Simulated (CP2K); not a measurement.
**C (slab): density, localisation and related maps**

Input

```
&GLOBAL
  PROJECT c_relax
  RUN_TYPE GEO_OPT
  PRINT_LEVEL LOW
&END GLOBAL
&FORCE_EVAL
  METHOD QS
  &DFT
    BASIS_SET_FILE_NAME BASIS_MOLOPT
    POTENTIAL_FILE_NAME GTH_POTENTIALS
    &MGRID
      CUTOFF 450
      REL_CUTOFF 60
      NGRIDS 4
    &END MGRID
    &QS
      METHOD GPW
      EPS_DEFAULT 1.0E-10
      EXTRAPOLATION USE_PREV_P
    &END QS
    &KPOINTS
      SCHEME MONKHORST-PACK 9 9 1
      GAMMA_CENTERED T
    &END KPOINTS
    &SCF
      SCF_GUESS ATOMIC
      EPS_SCF 1.0E-6
      MAX_SCF 100
      ADDED_MOS 22
      CHOLESKY OFF
      EPS_EIGVAL 1.0E-7
      &DIAGONALIZATION ON
        ALGORITHM STANDARD
      &END DIAGONALIZATION
      &MIXING ON
        METHOD BROYDEN_MIXING
        ALPHA 0.2
        BETA 1.5
        NBUFFER 8
      &END MIXING
      &SMEAR ON
        METHOD FERMI_DIRAC
        ELECTRONIC_TEMPERATURE 580.23
      &END SMEAR
    &END SCF
    &XC
      &XC_FUNCTIONAL
        &GGA_X_PBE_SOL
        &END GGA_X_PBE_SOL
        &GGA_C_PBE_SOL
        &END GGA_C_PBE_SOL
      &END XC_FUNCTIONAL
    &END XC
    &PRINT
      &KPOINTS ON
      &END KPOINTS
      &MULLIKEN ON
        &EACH
          GEO_OPT 0
        &END EACH
        ADD_LAST NUMERIC
      &END MULLIKEN
      &MO ON
        ENERGIES T
        OCCUPATION_NUMBERS T
        &EACH
          QS_SCF 0
          GEO_OPT 0
        &END EACH
        ADD_LAST NUMERIC
      &END MO
      &E_DENSITY_CUBE ON
        STRIDE 1
        &EACH
          GEO_OPT 0
        &END EACH
        ADD_LAST NUMERIC
      &END E_DENSITY_CUBE
      &V_HARTREE_CUBE ON
        STRIDE 1
        &EACH
          GEO_OPT 0
        &END EACH
        ADD_LAST NUMERIC
      &END V_HARTREE_CUBE
      &ELF_CUBE ON
        STRIDE 1
        &EACH
          GEO_OPT 0
        &END EACH
        ADD_LAST NUMERIC
      &END ELF_CUBE
    &END PRINT
  &END DFT
  &SUBSYS
    &CELL
      A 2.4699988104 0.0000000000 0.0000000000
      B -1.2349994052 2.1390817171 0.0000000000
      C 0.0000000000 0.0000000000 25.2189500000
      PERIODIC XYZ
    &END CELL
    &COORD
      SCALED
      C   0.0000000000 0.0000000000 0.2973954110
      C   0.6666666667 0.3333333334 0.2987416209
      C   0.0000000000 0.0000000000 0.4320164004
      C   0.3333333333 0.6666666666 0.4333626103
      C   0.0000000000 0.0000000000 0.5666373897
      C   0.6666666667 0.3333333334 0.5679835996
      C   0.0000000000 0.0000000000 0.7012583791
      C   0.3333333333 0.6666666666 0.7026045890
    &END COORD
    &KIND C
      BASIS_SET DZVP-MOLOPT-SR-GTH-q4
      POTENTIAL GTH-PBE-q4
    &END KIND
    &PRINT
      &ATOMIC_COORDINATES ON
      &END ATOMIC_COORDINATES
      &CELL ON
      &END CELL
    &END PRINT
  &END SUBSYS
  &PRINT
    &FORCES ON
    &END FORCES
  &END PRINT
&END FORCE_EVAL
&MOTION
  &GEO_OPT
    OPTIMIZER BFGS
    MAX_ITER 40
    MAX_FORCE [eV*angstrom^-1] 0.03
    RMS_FORCE [eV*angstrom^-1] 0.03
    MAX_DR 1.0E-2
    RMS_DR 1.0E-2
  &END GEO_OPT
  &CONSTRAINT
    &FIXED_ATOMS
      LIST 1 2 3 4
    &END FIXED_ATOMS
  &END CONSTRAINT
  &PRINT
    &TRAJECTORY ON
    &END TRAJECTORY
    &CELL ON
    &END CELL
    &FORCES ON
    &END FORCES
    &RESTART OFF
    &END RESTART
    &RESTART_HISTORY OFF
    &END RESTART_HISTORY
  &END PRINT
&END MOTION
```

Command:

```sh
OMP_NUM_THREADS=1 mpirun -n 4 cp2k.psmp -i c_relax.inp -o c_relax.out
```

All numbers below come from Kohn-Sham DFT of a periodic cell, PBEsol, GTH-PBE with SR-DZVP basis (CP2K).

Core electrons are replaced by pseudopotentials, and the valence fields are smoothed inside the atomic spheres.

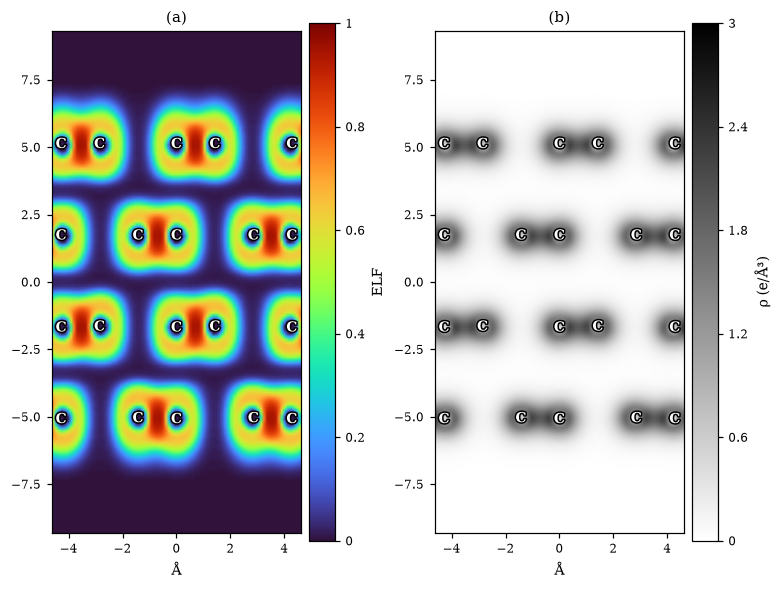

Figure 1. (a) electron localisation function; (b) valence pseudo-density on the (110) plane of the calculation cell, a cut from vacuum to vacuum.

Question: What does the map show?

Answer: Atoms in the plane: C.
C–C (1.43 Å): ρ at the midpoint is about 2 e/Å³; the ELF peaks at about 0.95 between the atoms: localised, covalent bonding.
The density dies away to nearly zero in the vacuum.

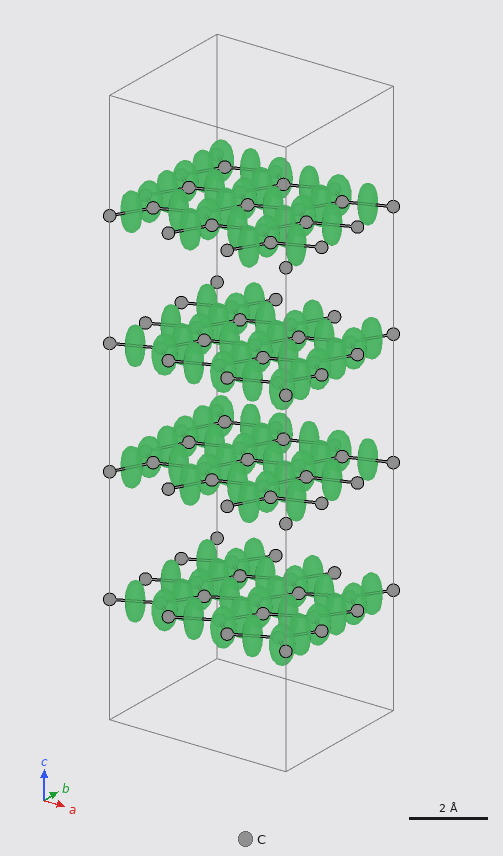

Figure 2. Isosurface of the ELF at 0.85 (green), seen slightly off an axis. Core shells and regions of very low density are left out. Sticks mark near contacts.

Question: What do the ELF domains correspond to?

Answer: The ELF exceeds this value in twelve regions between bonded C–C atoms (shared pairs), counted in one cell of 8 atoms. Counts are for one cell; the picture repeats the cell along the surface.

Cost: the PBEsol relaxation behind this (8 atoms in its input) needed 94 s (wall time) on 4 MPI ranks of Intel Xeon Platinum 8488C (Sapphire Rapids). The host was shared with other jobs, which can slow a run.
